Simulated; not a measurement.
# Energy of AlN along a shift of atoms along one path

System: AlN (8 atoms in the cell).
Method: DFT LDA, scalar-relativistic, plane waves, PAW, PAW set soft_1, no spin polarisation.

The 7 runs differ only in the geometry, by a shift of atoms along one path in a fixed cell. The shift s is measured from run 4: N7 moves along the Cartesian direction (0.00, 1.00, 0.00), and Al1, Al2, Al3, Al4, N5, N6 and N8 with it in fixed proportion. The structure derives from an entry of the Crystallography Open Database.

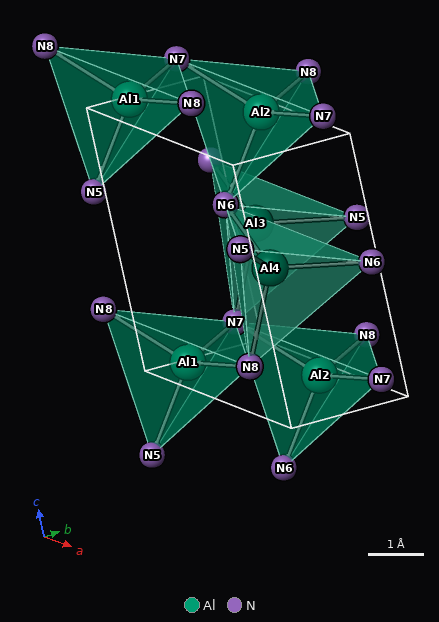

Figure 1. The structure of run 4 (polyhedral view of the cell of the calculation, seen slightly off an axis; polyhedra are completed across the faces of the cell; atoms are numbered from 1 in the order of the input). An atom can appear more than once, as a periodic image.

### Input of run 4
```yaml
crystal:
  lattice:
    - [-3.0886152975, 0.0, 0.0]
    - [0.0, 5.3496386204, 0.0]
    - [1.5443076488, -2.6748193102, -4.9435842666]
  atoms:
    - { symbol: Al, position: [1.0270836843, 0.3325728247, 0.9984789828] }
    - { symbol: Al, position: [0.5270836843, 0.8325728247, 0.9984789828] }
    - { symbol: Al, position: [0.2213952985, 0.9159061581, 0.4984789828] }
    - { symbol: Al, position: [0.7213952985, 0.4159061581, 0.4984789828] }
    - { symbol: "N", position: [0.7834084789, 0.1415938419, 0.6165210172] }
    - { symbol: "N", position: [0.2834084789, 0.6415938419, 0.6165210172] }
    - { symbol: "N", position: [0.0831125383, 0.7249271753, 0.1165210172] }
    - { symbol: "N", position: [0.5831125383, 0.2249271753, 0.1165210172] }
basis:
  ecutwfc: 520.0
kpoints:
  mp_grid: { grid: [8, 8, 8] }
hamiltonian:
  xc: lda
  pseudopotentials: { kind: paw, paw: { folder: soft_1 } }
scf:
  occupations: { method: gaussian, width: 0.05 }
output:
  forces: true
  stress: true
  eigenvalues: true
```

Command:
```bash
dft run input.yaml --threads 2 --pin off --max-ram 4096MiB --backend cpu --events-out ev --progress --plain --runs-dir out
```

Lattice vectors (Å) and fractional positions of run 4:
```
  -3.088615    0.000000    0.000000
   0.000000    5.349639    0.000000
   1.544308   -2.674819   -4.943584
Al  1.027084  0.332573  0.998479
Al  0.527084  0.832573  0.998479
Al  0.221395  0.915906  0.498479
Al  0.721395  0.415906  0.498479
N   0.783408  0.141594  0.616521
N   0.283408  0.641594  0.616521
N   0.083113  0.724927  0.116521
N   0.583113  0.224927  0.116521
```

Run 3 differs from it as follows:
```diff
-    - { symbol: Al, position: [1.0270836843, 0.3325728247, 0.9984789828] }
-    - { symbol: Al, position: [0.5270836843, 0.8325728247, 0.9984789828] }
-    - { symbol: Al, position: [0.2213952985, 0.9159061581, 0.4984789828] }
-    - { symbol: Al, position: [0.7213952985, 0.4159061581, 0.4984789828] }
-    - { symbol: "N", position: [0.7834084789, 0.1415938419, 0.6165210172] }
-    - { symbol: "N", position: [0.2834084789, 0.6415938419, 0.6165210172] }
-    - { symbol: "N", position: [0.0831125383, 0.7249271753, 0.1165210172] }
-    - { symbol: "N", position: [0.5831125383, 0.2249271753, 0.1165210172] }
+    - { symbol: Al, position: [1.0270826226, 0.334537495, 0.9984768596] }
+    - { symbol: Al, position: [0.5270826226, 0.834537495, 0.9984768596] }
+    - { symbol: Al, position: [0.2213942369, 0.9139393646, 0.4984768596] }
+    - { symbol: Al, position: [0.7213942369, 0.4139393646, 0.4984768596] }
+    - { symbol: "N", position: [0.7834105239, 0.1458391625, 0.6165251072] }
+    - { symbol: "N", position: [0.2834105239, 0.6458391625, 0.6165251072] }
+    - { symbol: "N", position: [0.0831145833, 0.7206859447, 0.1165251072] }
+    - { symbol: "N", position: [0.5831145833, 0.2206859447, 0.1165251072] }
```

### Results, with one run withheld

```csv
run,shift s of N7 (Å),"free energy per atom, from the lowest run given (meV)",pressure (GPa),gap on the mesh (eV),force along the path (eV/Å)
1,−0.0680,41.46,1.43,4.29,10.517
2,−0.0453,17.39,0.48,4.31,6.532
3,−0.0227,?,?,?,?
4,0.0000,0.00,−0.22,4.33,−0.124
5,0.0227,4.37,−0.05,4.32,−2.900
6,0.0453,16.08,0.42,4.31,−5.339
7,0.0680,34.36,1.17,4.29,−7.493
```

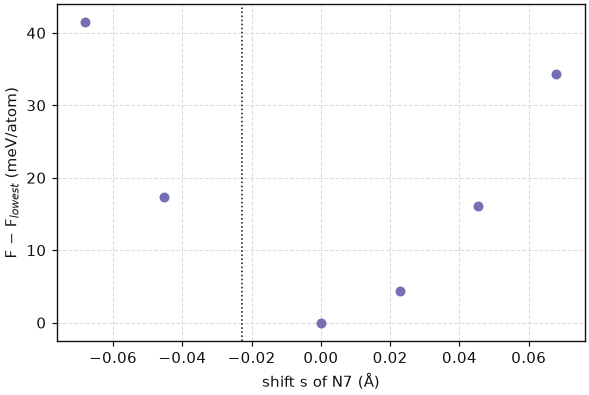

Figure 2. Free energy per atom of the runs given; the dotted line marks run 3.

Estimate the energy of run 3 from the others.

A cubic polynomial in the coordinate, fitted to the 6 runs given, misses them by at most 0.05 meV per atom. With x = s − 0.0038, it reads F = 0.12691 + 77.493 x + 8037.1 x² − 14704 x³ (meV per atom). At run 3 it gives 3.99 meV per atom, and the run itself gives 4.01. The slope of the fit gives a force −dF/ds of 3.036 eV/Å along the path (summed over the atoms that move), and the printed forces give 3.011 eV/Å. The fit has its minimum at s = −0.0010 Å. The gap on the mesh lies between 4.29 eV (run 7) and 4.33 eV (run 4); run 3 has 4.32 eV. These are gaps of this functional on this mesh, which can miss the band edges; they aren't the measured gap.

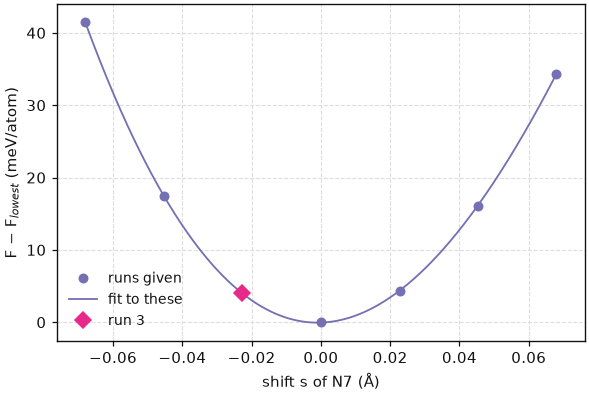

Figure 3. The fit and the withheld run.

### Output, shortened to warnings, some set-up lines, iterations and results (run 3)
```
Warning: [file] the record states the generating functional pbe (its physics header spells it `PBE`), which answers neither for hamiltonian.xc's functional nor for the lda family's — results may be inconsistent (PPs are generated against a specific XC)
Warning: [file] the record states the generating functional pbe (its physics header spells it `PBE`), which answers neither for hamiltonian.xc's functional nor for the lda family's — results may be inconsistent (PPs are generated against a specific XC)
Basis set: ecut = 520 eV, 2223 PW (Γ)
Symmetry: 4 space group operations
k-points: 150 of 512 (time reversal used)
Initial density: superposition of atomic densities (chi_scale 0.1, normalization cell, long waves kept (reshape's long-wave potential 0.00 eV rms))
[...]
SCF iter   1: F=—  HF=-3565.405614 eV  |F-HF|=—  |Δ(HF+E_count)|=         —  Δρ=1.38e-1  dr2=1.86e1  ethr=3.10e-3  ⟨swp⟩=6.8  Hψ=19435  notcnv=0  defer=7
SCF iter   2: F=—  HF=-3559.575623 eV  |F-HF|=—  |Δ(HF+E_count)|=    5.83e0  Δρ=3.51e-2  dr2=6.85e-1  ethr=3.10e-3  ⟨swp⟩=3.0  Hψ=8533  notcnv=0  defer=525
SCF iter   3: F=—  HF=-3559.320475 eV  |F-HF|=—  |Δ(HF+E_count)|=   2.55e-1  Δρ=1.31e-2  dr2=8.03e-2  ethr=2.14e-3  ⟨swp⟩=1.0  Hψ=3725  notcnv=0  defer=525
SCF iter   4: F=—  HF=-3559.288848 eV  |F-HF|=—  |Δ(HF+E_count)|=   3.16e-2  Δρ=5.16e-4  dr2=1.63e-4  ethr=2.51e-4  ⟨swp⟩=2.4  Hψ=4453  notcnv=0  defer=525
SCF iter   5: F=—  HF=-3559.288819 eV  |F-HF|=—  |Δ(HF+E_count)|=   2.90e-5  Δρ=5.74e-5  dr2=2.11e-6  ethr=5.08e-7  ⟨swp⟩=2.0  Hψ=5372  notcnv=0  defer=375
SCF iter   6: F=—  HF=-3559.288819 eV  |F-HF|=—  |Δ(HF+E_count)|=   4.83e-8  Δρ=1.04e-5  dr2=4.36e-8  ethr=3.13e-10  ⟨swp⟩=10.1  Hψ=17958  notcnv=0
SCF iter   7: F=-3559.288819 eV  HF=-3559.288819 eV  |F-HF|=7.35e-10  |Δ(HF+E_count)|=   1.02e-8  Δρ=1.77e-6  dr2=1.47e-9  ethr=1.36e-10  ⟨swp⟩=2.0  Hψ=10590  notcnv=0
SCF 1 converged in 7 iterations: F = -3559.288819 eV  dr2 = 1.47e-9
SCF converged after 7 iterations
Free energy (F): -3559.288819 eV
Harris-Foulkes:  -3559.288819 eV  (|F-HF|=7.35e-10)
Internal energy: -3559.288819 eV  (E = F + TS)
E sigma→0 (E₀):  -3559.288819 eV
Fermi energy:    9.309376 eV
--- Per-component energies (eV) ---
  E_band       = 59.092599
  E_kinetic    = 627.421674
  E_local      = -834.381939  (includes V_loc(G=0)·N_el)
  E_nonlocal   = 187.091692
  E_hartree    = 304.434900
  E_xc         = -392.652707
  E_vxc        = -427.530818  (∫ρ·V_xc dr)
  E_paw        = -2258.686760  (= ΣΔE_a)
  E_vpaw       = -102.377696  (= ΣTr[D̂ρ^β])
  E_aug_tail   = -0.000166  (compensation charges beyond the density's cutoff)
  E_ewald      = -1193.058556
  E_core_change = 0.543042  (= ΣΔE_core)
  E_smearing   = -0.000000  (= −TS)
  E_closure    = -0.000000  (closes the sum)
  Σ components = -3559.288819   (vs F -3559.288819, Δ=0.00e0)
--- Forces (eV/Å), atoms counted from 1 ---
  atom   1  Al     0.46956181    -0.46080329     0.07115297
  atom   2  Al     0.46956181    -0.46080329     0.07115297
  atom   3  Al    -0.46956181     0.46080329     0.07115297
  atom   4  Al    -0.46956181     0.46080329     0.07115297
  atom   5  N     -0.23127988    -0.53948772    -0.07116438
  atom   6  N     -0.23127988    -0.53948772    -0.07116438
  atom   7  N      0.23127988     0.53948772    -0.07116438
  atom   8  N      0.23127988     0.53948772    -0.07116438
  max |Σ_I F_I| component: 4.56e-5 eV/Å
--- Stress (GPa, compression-positive) ---
       -3.300527      -0.413870      -0.000000
       -0.413871       3.097411      -0.000000
       -0.000000      -0.000000       0.050825
  P = ⅓ Tr σ = -0.0508 GPa (-0.508 kbar)
```

The program warns: the PAW datasets were made with another functional.

Time and hardware: 7 timed runs behind this (LDA single point; inputs of 8 atoms) took 30 to 31 s of wall time each (median 30 s), on 2 threads of Arm Neoverse N1. The hosts were shared, so the times are rough. The program was a development build.
